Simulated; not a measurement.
# Ge2SbO3: one candidate of a structure search, part 2 of 4

Aim: relax a trial structure of Ge2SbO3 and see where it ends.

DFT PBE, scalar-relativistic, plane waves, PAW.

## 3. Rough relaxation on the coarse mesh

Input file input.yaml:

```yaml
crystal:
  lattice:
    - [2.61363805, -4.37097715, 0.0]
    - [2.61363805, 4.37097715, 0.0]
    - [0.0, 0.0, 4.08676525]
  atoms:
    - { symbol: Ge, position: [0.0, 0.5, 0.5] }
    - { symbol: Ge, position: [0.5, 0.0, 0.5] }
    - { symbol: Sb, position: [0.5, 0.5, 0.0] }
    - { symbol: O, position: [0.1610669, 0.8389331, 0.0] }
    - { symbol: O, position: [0.8389331, 0.1610669, 0.0] }
    - { symbol: O, position: [0.0, 0.0, 0.5] }
basis:
  ecutwfc: 420
kpoints:
  mp_grid: { grid: [4, 4, 4] }
hamiltonian:
  xc: pbe
scf:
  occupations: { method: gaussian, width: 0.1 }
  lower_state_search: "off"
output:
  forces: true
  stress: true
  eigenvalues: true
relax:
  adjacent_minimum: "off"
  f_tol: 0.04
  max_steps: 70
  cell: { stress_tol: 0.4 }
```

Started as:

```bash
dft run input.yaml --threads 1 --pin off --max-ram 2560MiB --backend cpu --events-out ev --progress --plain --runs-dir out
```

Output:

```text
Warning: RAYON_NUM_THREADS=1 ignored (pool sized by the plan → 1); use --threads N
Engine: dft, x86_64-unknown-linux-gnu
Pseudopotentials: kind: paw
Pseudopotential: Ge, paw, valence charge 14, recommended cutoff 420 eV (normal), Ge.paw
Pseudopotential: Sb, paw, valence charge 15, recommended cutoff 420 eV (normal), Sb.paw
Pseudopotential: O, paw, valence charge 6, recommended cutoff 420 eV (normal), O.paw
Functional definition: PBE
  parameter kappa = 0.804
  parameter beta = 0.06672455060314922
  exchange = pbe_x(kappa = kappa, mu = beta*pi^2/3)
  correlation = pbe_c(beta = beta)
Crystal: 6 atoms, lattice volume = 93.376 Å³
Basis set: ecut = 420 eV, 1823 PW (Γ), exchange–correlation on 72×72×60 points (8 copies of the dense FFT grid, shifted against one another)
Bands: 37, of which v1, the nominal top of the filled ones, is band 31 counted from 1 (30 counted from 0)
Symmetry: 8 space group operations
Space group: Cmmm (ITA 65), of the structure as read, at distance tolerance 4.5e-5 Å
k-points: 21 of 64
Non-local potential: Ge, projectors of the file, l = 0: 2, l = 1: 2, l = 2: 3, l = 3: 1
Non-local potential: Sb, projectors of the file, l = 0: 2, l = 1: 2, l = 2: 2, l = 3: 2
Non-local potential: O, projectors of the file, l = 0: 2, l = 1: 2, l = 2: 1
PAW form: soft (Blöchl's): semilocal exchange-correlation on the pseudo side does not see the compensation charge
PAW one-centre angular grid: Ge, 590 points (default); XC on 64 Gauss nodes
PAW one-centre angular grid: Sb, 590 points (default); XC on 64 Gauss nodes
PAW one-centre angular grid: O, 110 points (default); XC on 64 Gauss nodes
Initial density: superposition of atomic densities (neutral atoms: chi_scale 0, normalization atom), corrected by the library's trained network
Initial wavefunctions: pseudopotential atomic-orbital guess
Functional: x = pbe(κ = 0.804, μ = 0.2195149727645171), c = pbe(β = 0.06672455060314922)
SCF iter   1: F=—  HF=-16767.338662 eV  |F-HF|=—  |Δ(HF+E_count)|=         —  Δρ=8.63e-3  dr2=8.71e-2  ethr=1.77e-3  ⟨swp⟩=6.6  Hψ=3089  notcnv=0
preconditioner: auto → Kerker (q_TF=auto, 2.541 Å⁻¹)  [metal: Δε(μ)=0.040 eV  Ē_g=18.644 eV  σ=0.100 eV  W_gap=0.22  n_scr=26 (ndim 8)  ℏωp=30.0 eV  f_vac=0.000  D(μ)=3.40/eV (n_scr^D=26)]
SCF iter   2: F=—  HF=-16767.327408 eV  |F-HF|=—  |Δ(HF+E_count)|=   1.13e-2  Δρ=4.78e-3  dr2=3.31e-2  ethr=1.43e-4  ⟨swp⟩=1.0  Hψ=945  notcnv=0
SCF iter   3: F=—  HF=-16767.322235 eV  |F-HF|=—  |Δ(HF+E_count)|=   5.17e-3  Δρ=1.03e-3  dr2=1.13e-3  ethr=5.43e-5  ⟨swp⟩=2.2  Hψ=1213  notcnv=0
SCF iter   4: F=—  HF=-16767.321585 eV  |F-HF|=—  |Δ(HF+E_count)|=   6.50e-4  Δρ=4.37e-4  dr2=2.91e-4  ethr=1.86e-6  ⟨swp⟩=2.0  Hψ=1221  notcnv=0
SCF iter   5: F=—  HF=-16767.321519 eV  |F-HF|=—  |Δ(HF+E_count)|=   6.61e-5  Δρ=1.49e-4  dr2=3.58e-5  ethr=4.77e-7  ⟨swp⟩=2.0  Hψ=943  notcnv=0
SCF iter   6: F=—  HF=-16767.321474 eV  |F-HF|=—  |Δ(HF+E_count)|=   4.44e-5  Δρ=5.21e-5  dr2=3.11e-6  ethr=5.87e-8  ⟨swp⟩=2.1  Hψ=1339  notcnv=0
SCF iter   7: F=—  HF=-16767.321475 eV  |F-HF|=—  |Δ(HF+E_count)|=   2.35e-7  Δρ=1.43e-5  dr2=3.26e-7  ethr=5.09e-9  ⟨swp⟩=2.4  Hψ=1247  notcnv=0
SCF iter   8: F=-16767.321475 eV  HF=-16767.321475 eV  |F-HF|=1.52e-8  |Δ(HF+E_count)|=   3.49e-8  Δρ=4.46e-6  dr2=2.91e-8  ethr=1.64e-10  ⟨swp⟩=8.1  Hψ=3037  notcnv=0
SCF 1 converged in 8 iterations: F = -16767.321475 eV  dr2 = 2.91e-8
relax step   1: F+E_penalty+E_count = -16767.32147454 eV  Δ(F+E_penalty+E_count) = +0.000e0 eV  max|allowed force component| = 1.466e0 eV/Å  Δτ_max = 0.0000 Å  P = -9.672 GPa  Ω = 93.376 Å³  (8 SCF iters, dr2 threshold 1.00e-7 eV, accepted)
Crystal: 6 atoms, lattice volume = 85.747 Å³
Basis set: ecut = 420 eV, 1681 PW (Γ), exchange–correlation on 72×72×60 points (8 copies of the dense FFT grid, shifted against one another)
Initial density: handed on by an earlier stage of this run
Initial wavefunctions: those handed on with the density
iter 1 solved again at ethr=9.07e-4 eV; its pass at ethr=3.10e-3 eV (dr2=5.53e-1 eV) is discarded
SCF iter   1: F=—  HF=-16768.459101 eV  |F-HF|=—  |Δ(HF+E_count)|=         —  Δρ=2.86e-2  dr2=5.53e-1  ethr=9.07e-4  ⟨swp⟩=1.0  Hψ=3684  notcnv=0
preconditioner: auto → Kerker (q_TF=auto, 2.578 Å⁻¹)  [metal: Δε(μ)=0.129 eV  Ē_g=19.168 eV  σ=0.100 eV  W_gap=0.47  n_scr=22 (ndim 8)  ℏωp=31.3 eV  f_vac=0.000  D(μ)=2.47/eV (n_scr^D=20)]
SCF iter   2: F=—  HF=-16768.395919 eV  |F-HF|=—  |Δ(HF+E_count)|=   6.32e-2  Δρ=1.18e-2  dr2=1.17e-1  ethr=9.06e-4  ⟨swp⟩=2.0  Hψ=842  notcnv=0
preconditioner: auto → Resta (q_TF=auto, 2.578 Å⁻¹)  ε∞=3.7  [insulator: Δε(μ)=0.114 eV  Ē_g=19.151 eV  σ=0.100 eV  W_gap=0.57  n_scr=22 (ndim 8)  ℏωp=31.3 eV  f_vac=0.000  D(μ)=2.24/eV (n_scr^D=20)  ε∞_Penn≈3.7]
SCF iter   3: F=—  HF=-16768.381883 eV  |F-HF|=—  |Δ(HF+E_count)|=   1.40e-2  Δρ=2.09e-3  dr2=1.67e-3  ethr=1.91e-4  ⟨swp⟩=1.4  Hψ=823  notcnv=0
SCF iter   4: F=—  HF=-16768.381958 eV  |F-HF|=—  |Δ(HF+E_count)|=   7.48e-5  Δρ=7.41e-4  dr2=6.12e-4  ethr=2.73e-6  ⟨swp⟩=2.0  Hψ=1124  notcnv=0
SCF iter   5: F=—  HF=-16768.381906 eV  |F-HF|=—  |Δ(HF+E_count)|=   5.18e-5  Δρ=9.14e-5  dr2=1.02e-5  ethr=1.00e-6  ⟨swp⟩=1.1  Hψ=760  notcnv=0
SCF iter   6: F=—  HF=-16768.381882 eV  |F-HF|=—  |Δ(HF+E_count)|=   2.41e-5  Δρ=3.84e-5  dr2=6.91e-7  ethr=1.67e-8  ⟨swp⟩=2.0  Hψ=1279  notcnv=0
SCF iter   7: F=-16768.381881 eV  HF=-16768.381881 eV  |F-HF|=8.88e-9  |Δ(HF+E_count)|=   7.00e-7  Δρ=1.30e-5  dr2=9.44e-8  ethr=9.84e-10  ⟨swp⟩=6.5  Hψ=3258  notcnv=0
SCF 2 converged in 7 iterations: F = -16768.381881 eV  dr2 = 9.44e-8
relax step   2: F+E_penalty+E_count = -16768.38188134 eV  Δ(F+E_penalty+E_count) = -1.060e0 eV  max|allowed force component| = 1.373e0 eV/Å  Δτ_max = 0.1935 Å  P = -3.956 GPa  Ω = 85.747 Å³  energy of the carried Pulay correction = +2.112e-2 eV  (7 SCF iters, dr2 threshold 6.00e-7 eV, accepted)
Crystal: 6 atoms, lattice volume = 83.243 Å³
Basis set: ecut = 420 eV, 1621 PW (Γ), exchange–correlation on 72×72×60 points (8 copies of the dense FFT grid, shifted against one another)
iter 1 solved again at ethr=4.62e-4 eV; its pass at ethr=3.10e-3 eV (dr2=2.82e-1 eV) is discarded
SCF iter   1: F=—  HF=-16768.973149 eV  |F-HF|=—  |Δ(HF+E_count)|=         —  Δρ=2.14e-2  dr2=2.83e-1  ethr=4.62e-4  ⟨swp⟩=1.0  Hψ=3685  notcnv=0
preconditioner: auto → Resta (q_TF=auto, 2.591 Å⁻¹)  ε∞=3.7  [insulator: Δε(μ)=0.124 eV  Ē_g=19.487 eV  σ=0.100 eV  W_gap=0.61  n_scr=22 (ndim 8)  ℏωp=31.8 eV  f_vac=0.000  D(μ)=2.90/eV (n_scr^D=22)  ε∞_Penn≈3.7]
SCF iter   2: F=—  HF=-16768.933580 eV  |F-HF|=—  |Δ(HF+E_count)|=   3.96e-2  Δρ=8.68e-3  dr2=4.84e-2  ethr=4.62e-4  ⟨swp⟩=2.0  Hψ=847  notcnv=0
preconditioner: auto → Kerker (q_TF=auto, 2.591 Å⁻¹)  [metal: Δε(μ)=0.077 eV  Ē_g=19.477 eV  σ=0.100 eV  W_gap=0.41  n_scr=22 (ndim 8)  ℏωp=31.8 eV  f_vac=0.000  D(μ)=3.05/eV (n_scr^D=22)]
SCF iter   3: F=—  HF=-16768.927316 eV  |F-HF|=—  |Δ(HF+E_count)|=   6.26e-3  Δρ=1.35e-3  dr2=9.47e-4  ethr=7.94e-5  ⟨swp⟩=2.0  Hψ=909  notcnv=0
SCF iter   4: F=—  HF=-16768.927406 eV  |F-HF|=—  |Δ(HF+E_count)|=   8.96e-5  Δρ=2.19e-4  dr2=4.19e-5  ethr=1.55e-6  ⟨swp⟩=2.1  Hψ=1082  notcnv=0
SCF iter   5: F=—  HF=-16768.927387 eV  |F-HF|=—  |Δ(HF+E_count)|=   1.86e-5  Δρ=9.66e-5  dr2=7.22e-6  ethr=6.87e-8  ⟨swp⟩=2.0  Hψ=1271  notcnv=0
SCF iter   6: F=—  HF=-16768.927383 eV  |F-HF|=—  |Δ(HF+E_count)|=   4.81e-6  Δρ=3.70e-5  dr2=1.35e-6  ethr=1.18e-8  ⟨swp⟩=2.0  Hψ=1294  notcnv=0
SCF iter   7: F=-16768.927383 eV  HF=-16768.927383 eV  |F-HF|=6.25e-9  |Δ(HF+E_count)|=   2.21e-7  Δρ=1.04e-5  dr2=1.16e-7  ethr=9.84e-10  ⟨swp⟩=5.3  Hψ=2937  notcnv=0
SCF 3 converged in 7 iterations: F = -16768.927383 eV  dr2 = 1.16e-7
relax step   3: F+E_penalty+E_count = -16768.92738279 eV  Δ(F+E_penalty+E_count) = -5.455e-1 eV  max|allowed force component| = 6.163e-1 eV/Å  Δτ_max = 0.1916 Å  P = +0.559 GPa  Ω = 83.243 Å³  energy of the carried Pulay correction = +2.846e-2 eV  (7 SCF iters, dr2 threshold 6.00e-7 eV, accepted)
[... from here on, the SCF cycles and remarks between the steps are left out ...]
relax step   4: F+E_penalty+E_count = -16769.06452386 eV  Δ(F+E_penalty+E_count) = -1.371e-1 eV  max|allowed force component| = 1.220e-1 eV/Å  Δτ_max = 0.1894 Å  P = +5.620 GPa  Ω = 83.432 Å³  energy of the carried Pulay correction = +2.790e-2 eV  (7 SCF iters, dr2 threshold 6.00e-7 eV, accepted)
relax step   5: F+E_penalty+E_count = -16769.19285738 eV  Δ(F+E_penalty+E_count) = -1.283e-1 eV  max|allowed force component| = 1.014e-1 eV/Å  Δτ_max = 0.0957 Å  P = +3.268 GPa  Ω = 87.500 Å³  energy of the carried Pulay correction = +1.611e-2 eV  (7 SCF iters, dr2 threshold 6.00e-7 eV, accepted)
relax step   6: F+E_penalty+E_count = -16769.37349959 eV  Δ(F+E_penalty+E_count) = -1.806e-1 eV  max|allowed force component| = 7.081e-2 eV/Å  Δτ_max = 0.1122 Å  P = -0.724 GPa  Ω = 93.434 Å³  energy of the carried Pulay correction = -1.545e-4 eV  (7 SCF iters, dr2 threshold 6.00e-7 eV, accepted)
relax step   7: F+E_penalty+E_count = -16769.57440048 eV  Δ(F+E_penalty+E_count) = -2.009e-1 eV  max|allowed force component| = 2.707e-1 eV/Å  Δτ_max = 0.1069 Å  P = -1.289 GPa  Ω = 95.920 Å³  energy of the carried Pulay correction = -6.666e-3 eV  (7 SCF iters, dr2 threshold 6.00e-7 eV, accepted)
relax step   8: F+E_penalty+E_count = -16769.81043291 eV  Δ(F+E_penalty+E_count) = -2.360e-1 eV  max|allowed force component| = 2.887e-1 eV/Å  Δτ_max = 0.0022 Å  P = -2.430 GPa  Ω = 95.359 Å³  energy of the carried Pulay correction = -5.213e-3 eV  (7 SCF iters, dr2 threshold 6.00e-7 eV, accepted)
relax step   9: F+E_penalty+E_count = -16769.91238243 eV  Δ(F+E_penalty+E_count) = -1.019e-1 eV  max|allowed force component| = 1.285e-1 eV/Å  Δτ_max = 0.0787 Å  P = +1.734 GPa  Ω = 92.903 Å³  energy of the carried Pulay correction = +1.258e-3 eV  (6 SCF iters, dr2 threshold 6.00e-7 eV, accepted)
relax step  10: F+E_penalty+E_count = -16769.93207543 eV  Δ(F+E_penalty+E_count) = -1.969e-2 eV  max|allowed force component| = 6.991e-3 eV/Å  Δτ_max = 0.0217 Å  P = +0.266 GPa  Ω = 94.327 Å³  energy of the carried Pulay correction = -2.515e-3 eV  (6 SCF iters, dr2 threshold 6.00e-7 eV, accepted)
relax step  11: F+E_penalty+E_count = -16769.92696147 eV  Δ(F+E_penalty+E_count) = +5.114e-3 eV  max|allowed force component| = 5.695e-2 eV/Å  Δτ_max = 0.0115 Å  P = -0.576 GPa  Ω = 95.506 Å³  energy of the carried Pulay correction = -5.595e-3 eV  (5 SCF iters, dr2 threshold 6.00e-7 eV, rejected (line search))
relax step  12: F+E_penalty+E_count = -16769.93223362 eV  Δ(F+E_penalty+E_count) = -1.582e-4 eV  max|allowed force component| = 2.789e-3 eV/Å  Δτ_max = 0.0017 Å  P = +0.016 GPa  Ω = 94.603 Å³  energy of the carried Pulay correction = -3.238e-3 eV  (7 SCF iters, accepted)
relax step  13: F+E_penalty+E_count = -16770.00550877 eV  Δ(F+E_penalty+E_count) = -7.328e-2 eV  max|allowed force component| = 6.736e-3 eV/Å  Δτ_max = 0.0000 Å  P = +0.983 GPa  Ω = 94.603 Å³  stress off target by 2.25e0 GPa  SCF on the basis re-selected at this cell (its energy is not comparable with the rows above)  (7 SCF iters)
relax step  14: F+E_penalty+E_count = -16770.02306153 eV  Δ(F+E_penalty+E_count) = -1.755e-2 eV  max|allowed force component| = 1.839e-2 eV/Å  Δτ_max = 0.0284 Å  P = +0.430 GPa  Ω = 95.945 Å³  energy of the carried Pulay correction = -3.794e-3 eV  (5 SCF iters, dr2 threshold 6.00e-7 eV, accepted)
relax step  15: F+E_penalty+E_count = -16770.02408880 eV  Δ(F+E_penalty+E_count) = -1.027e-3 eV  max|allowed force component| = 2.572e-3 eV/Å  Δτ_max = 0.0254 Å  P = -0.023 GPa  Ω = 97.056 Å³  energy of the carried Pulay correction = -7.212e-3 eV  (5 SCF iters, dr2 threshold 6.00e-7 eV, accepted)
iter 1 solved again at ethr=2.14e-7 eV; its pass at ethr=3.10e-3 eV (dr2=1.30e-4 eV) is discarded
SCF iter   1: F=—  HF=-16770.026006 eV  |F-HF|=—  |Δ(HF+E_count)|=         —  Δρ=8.83e-4  dr2=4.08e-5  ethr=2.14e-7  ⟨swp⟩=2.8  Hψ=4730  notcnv=0
preconditioner: auto → LDOS  [metal: Δε(μ)=0.065 eV  Ē_g=19.506 eV  σ=0.100 eV  W_gap=0.35  n_scr=28 (ndim 8)  ℏωp=29.4 eV  f_vac=0.030  D(μ)=2.06/eV (n_scr^D=8)  β→1.0]
SCF iter   2: F=—  HF=-16770.033780 eV  |F-HF|=—  |Δ(HF+E_count)|=   7.77e-3  Δρ=2.19e-4  dr2=4.42e-5  ethr=6.69e-8  ⟨swp⟩=2.2  Hψ=1107  notcnv=0
SCF iter   3: F=—  HF=-16770.033758 eV  |F-HF|=—  |Δ(HF+E_count)|=   2.19e-5  Δρ=4.65e-5  dr2=5.19e-7  ethr=6.69e-8  ⟨swp⟩=2.0  Hψ=1058  notcnv=0
SCF iter   4: F=—  HF=-16770.033775 eV  |F-HF|=—  |Δ(HF+E_count)|=   1.74e-5  Δρ=4.61e-6  dr2=1.22e-8  ethr=8.50e-10  ⟨swp⟩=2.0  Hψ=980  notcnv=0
SCF iter   5: F=-16770.033775 eV  HF=-16770.033775 eV  |F-HF|=5.24e-10  |Δ(HF+E_count)|=   8.01e-8  Δρ=1.10e-6  dr2=7.23e-10  ethr=6.30e-12  ⟨swp⟩=4.3  Hψ=2528  notcnv=0
SCF 16 converged in 5 iterations: F = -16770.033775 eV  dr2 = 7.23e-10
relax step  16: F+E_penalty+E_count = -16770.03377541 eV  Δ(F+E_penalty+E_count) = -9.687e-3 eV  max|allowed force component| = 9.813e-4 eV/Å  Δτ_max = 0.0000 Å  P = +0.020 GPa  Ω = 97.056 Å³  stress off target by 2.03e-1 GPa  SCF on the basis re-selected at this cell (its energy is not comparable with the rows above)  (5 SCF iters)
basis re-selected at this cell: Δ(F+E_penalty+E_count) = -9.687e-3 eV, ΔP = +0.043 GPa vs the last step (what re-selecting the basis moved, of the pressure what is left beyond the Pulay correction that the steps carried, after the strain that the cell walked since its last selection, with what the two solves' SCF thresholds leave and, on support functions, any second-order correction that the steps lacked; it is no measure of the basis error at this ecutwfc). This SCF's stress stands 2.03e-1 GPa from its target on what of the cell is left free (relax.cell.stress_tol is 4.00e-1 GPa) and its largest allowed force component is 9.81e-4 eV/Å (relax.f_tol is 4.00e-2 eV/Å): within both
SCF converged after 5 iterations
Free energy (F): -16770.033775 eV
Harris-Foulkes:  -16770.033775 eV  (|F-HF|=5.24e-10)
Internal energy: -16770.023510 eV  (E = F + TS)
E sigma→0 (E₀):  -16770.028642 eV
Entropy (-TS):   -0.010266 eV (-1.711 meV/atom)
Fermi energy:    8.288846 eV
--- Per-component energies (eV) ---
  E_band       = -503.310459
  E_kinetic    = 940.220375
  E_local      = -7439.529127  (includes V_loc(G=0)·N_el)
  E_nonlocal   = 1332.102311
  E_hartree    = 3182.476389
  E_xc         = -507.789281
  E_vxc        = -502.966867  (∫ρ·V_xc dr)
  E_paw        = -9072.478206  (= ΣΔE_a)
  E_vpaw       = -1198.099916  (= ΣTr[D̂ρ^β])
  E_aug_tail   = 0.007881  (compensation charges beyond the density's cutoff)
  E_ewald      = -5205.033852
  E_smearing   = -0.010266  (= −TS)
  E_closure    = 0.000000  (closes the sum)
  Σ components = -16770.033775   (vs F -16770.033775, Δ=0.00e0)
--- Forces (eV/Å), atoms counted from 1 ---
  atom   1  Ge    -0.00000000     0.00000000     0.00000000
  atom   2  Ge    -0.00000000     0.00000000     0.00000000
  atom   3  Sb     0.00000000     0.00000000    -0.00000000
  atom   4  O     -0.00000000    -0.00098131    -0.00000000
  atom   5  O      0.00000000     0.00098131     0.00000000
  atom   6  O     -0.00000000     0.00000000     0.00000000
  max |Σ_I F_I| component: 5.49e-28 eV/Å
--- Stress (GPa, compression-positive) ---
       -0.085409      -0.000000      -0.000000
       -0.000000       0.202513       0.000000
       -0.000000       0.000000      -0.057468
  P = ⅓ Tr σ = 0.0199 GPa (0.199 kbar)
--- Band table (eV; the first three rows and the last of 21) ---
  k-point 0: bands = ["-21.2511", "-21.2416", "-21.1530", "-21.1398", "-21.1322", "-16.7452", "-16.6703", "-16.6668", "-16.6580", "-16.6265", "-16.6223", "-16.6160", "-16.5888", "-16.5773", "-16.5407", "-11.2194", "-10.3766", "-7.5892", "-1.1203", "-0.1901", "1.1474", "1.9820", "2.5431", "4.1884", "4.2544", "5.8472", "6.1200", "6.2346", "7.3774", "7.6397", "8.1882", "9.5687", "11.1208", "11.3743", "12.5517", "13.1752", "13.9693"]
  k-point 1: bands = ["-21.2501", "-21.2410", "-21.1592", "-21.1379", "-21.1193", "-16.7434", "-16.7049", "-16.6635", "-16.6380", "-16.6262", "-16.6194", "-16.6170", "-16.5881", "-16.5820", "-16.5374", "-11.0312", "-10.1807", "-7.5629", "-1.2791", "-0.5985", "0.4488", "2.2829", "2.4706", "4.6642", "4.8324", "5.6944", "6.0338", "6.0419", "6.7669", "7.1535", "8.5085", "9.3665", "9.6179", "10.7644", "12.3384", "13.8660", "13.9134"]
  k-point 2: bands = ["-21.2492", "-21.2404", "-21.1653", "-21.1436", "-21.0986", "-16.7417", "-16.7385", "-16.6620", "-16.6300", "-16.6229", "-16.6164", "-16.6087", "-16.5871", "-16.5865", "-16.5332", "-10.8175", "-9.9739", "-7.5437", "-2.4267", "-0.0842", "1.2059", "1.8580", "3.0571", "3.1736", "5.3177", "5.3507", "5.5127", "5.9218", "6.2275", "7.5211", "8.4039", "8.9059", "10.0759", "11.5033", "12.0449", "12.0569", "13.4154"]
  k-point 20: bands = ["-21.2490", "-21.2404", "-21.1656", "-21.1437", "-21.0984", "-16.7416", "-16.7372", "-16.6613", "-16.6302", "-16.6225", "-16.6158", "-16.6088", "-16.5871", "-16.5865", "-16.5333", "-10.8235", "-9.9684", "-7.5201", "-2.4519", "-0.3509", "0.9306", "1.7056", "2.9317", "3.4643", "5.1903", "5.5965", "6.2511", "6.6009", "6.9907", "7.0814", "9.0326", "9.1452", "10.1142", "10.1552", "10.8584", "12.8260", "14.4934"]
--- Relaxed structure (14 steps of the walk, 13 accepted, 2 SCFs on fresh bases) ---
  F+E_penalty+E_count = -16770.03377541 eV   max|allowed force component| = 9.813e-4 eV/Å   (the final SCF, on the basis selected at the relaxed cell)
  cell:  # Å, volume = 97.0560 Å³
    - [2.723264421475647, -5.05883104399431, 0.0]
    - [2.723264421475647, 5.05883104399431, 0.0]
    - [0.0, 0.0, 3.5225118745027664]
  atoms:
    - { symbol: Ge, position: [0.0, 0.5, 0.5000000000000001] }
    - { symbol: Ge, position: [0.5, 0.0, 0.5000000000000001] }
    - { symbol: Sb, position: [0.5, 0.5, 0.0] }
    - { symbol: O, position: [0.27997124840528975, 0.7200287515947102, 0.0] }
    - { symbol: O, position: [0.7200287515947102, 0.27997124840528975, 0.0] }
    - { symbol: O, position: [-2.6458210089656303e-19, 2.6458210089656293e-19, 0.5000000000000001] }
```

Wall time 62 s (1 thread of Intel Xeon 6975P-C (Granite Rapids), shared host); peak memory 0.48 GiB.

The steps of the relaxation:

| step | energy from step 1 (eV/cell) | largest force component (eV/Å) | pressure (GPa) | volume (Å³) |
| --- | --- | --- | --- | --- |
| 1 | 0.0000 | 1.4663 | -9.67 | 93.38 |
| 2 | -1.0604 | 1.3727 | -3.96 | 85.75 |
| 3 | -1.6059 | 0.6163 | 0.56 | 83.24 |
| 4 | -1.7430 | 0.1220 | 5.62 | 83.43 |
| 5 | -1.8714 | 0.1014 | 3.27 | 87.50 |
| 6 | -2.0520 | 0.0708 | -0.72 | 93.43 |
| 7 | -2.2529 | 0.2707 | -1.29 | 95.92 |
| 8 | -2.4890 | 0.2887 | -2.43 | 95.36 |
| 9 | -2.5909 | 0.1285 | 1.73 | 92.90 |
| 10 | -2.6106 | 0.0070 | 0.27 | 94.33 |
| 11 | -2.6055 | 0.0569 | -0.58 | 95.51 |
| 12 | -2.6108 | 0.0028 | 0.02 | 94.60 |
| 13 | -2.6840 | 0.0067 | 0.98 | 94.60 |
| 14 | -2.7016 | 0.0184 | 0.43 | 95.95 |
| 15 | -2.7026 | 0.0026 | -0.02 | 97.06 |
| 16 | -2.7123 | 0.0010 | 0.02 | 97.06 |

Step 1 is the start. Steps 13, 16 each repeat the geometry before them on a plane-wave basis chosen anew, so the energy can jump there without any move. Step 11 was tried and not accepted.

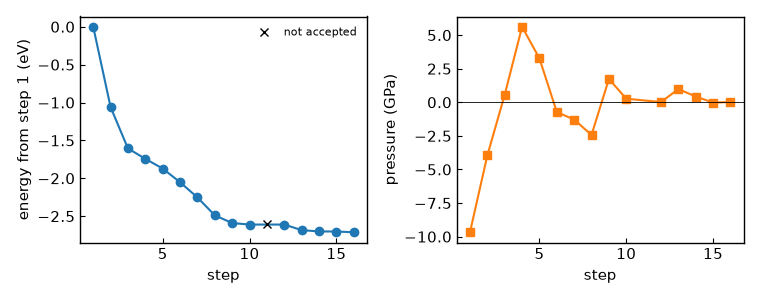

Energy and pressure along the relaxation.

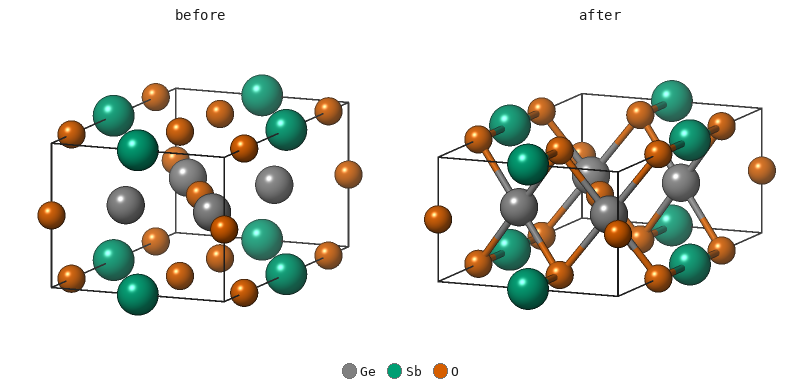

Before and after, at one scale.

Lengths and angles in the start's conventional setting:

|  | before | after | change |
| --- | --- | --- | --- |
| a (Å) | 5.227 | 5.447 | +4.2 % |
| b (Å) | 8.742 | 10.118 | +15.7 % |
| c (Å) | 4.087 | 3.523 | -13.8 % |
| volume (Å³/atom) | 15.56 | 16.18 | +3.9 % |
| shortest distance (Å) | 2.482 | 2.226 | -10.3 % |
| space group (0.01 Å) | Cmmm | Cmmm | same |

Forces and stress were held to the start's 8 operations: a distortion of lower symmetry was not tested.

[end of part 2 of 4]
